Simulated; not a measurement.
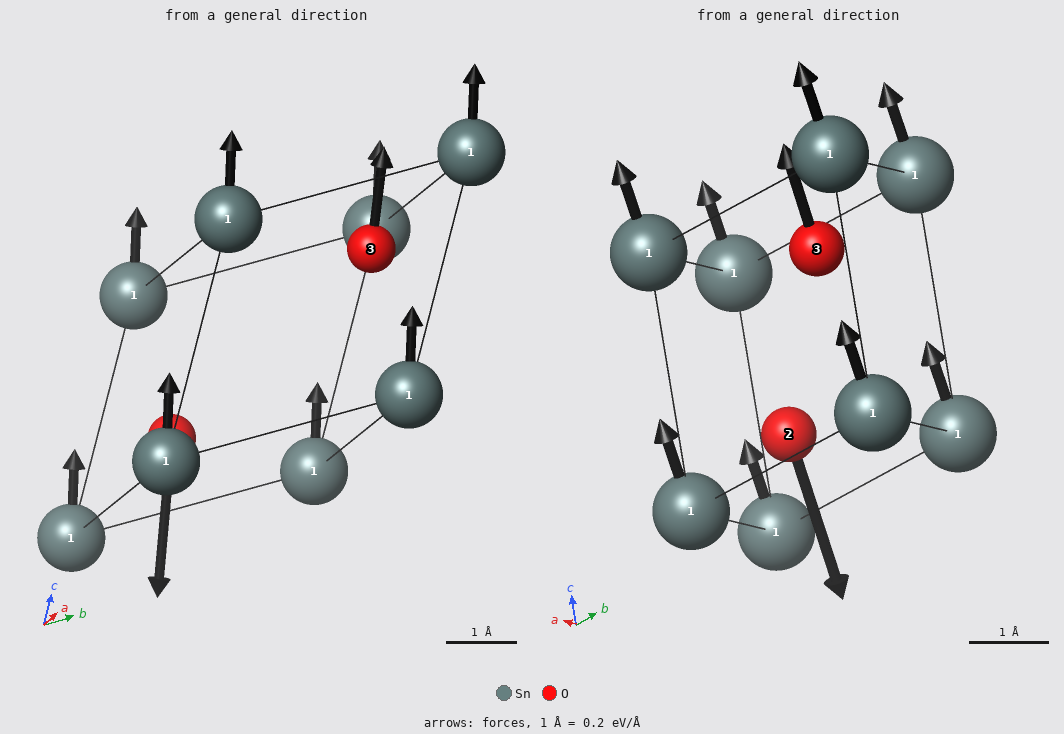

Crystal structure, spheres-only style, seen from two general directions. Thin lines show the simulation cell, with boundary atoms drawn in all their periodic places. The arrows are the computed forces on the atoms.

System: SnO2. Method: DFT PBEsol, scalar-relativistic, plane waves, PAW; a 420 eV plane-wave basis, Brillouin-zone sampling on a 12×12×12 mesh, Gaussian smearing of 0.1 eV, no spin polarisation.

Question: Are the forces small enough to call this converged?

Answer: No. The atoms still feel forces of up to about 0.4 eV/Å, far above a usual threshold of 0.01 to 0.03 eV/Å.

Question: On which atom is the force largest?

Answer: O2, about 0.4 eV/Å.

Question: How large is the mean force on each element?

Answer: Mean magnitudes: about Sn 0.17 eV/Å, O 0.32 eV/Å.

The model was built from a structure listed in the Materials Project. The cell was then strained or its atoms displaced on purpose. It was run through an electronic-structure code as a DFT input.

Cost: the PBEsol single point behind this (3 atoms in its input) needed 89 s of wall time on one thread (processor not recorded). Launch command: `dft run input.yaml --threads 1 --pin off --max-ram 1331MiB --backend cpu --events-out ev --progress --plain --runs-dir out`. The program was a development build.
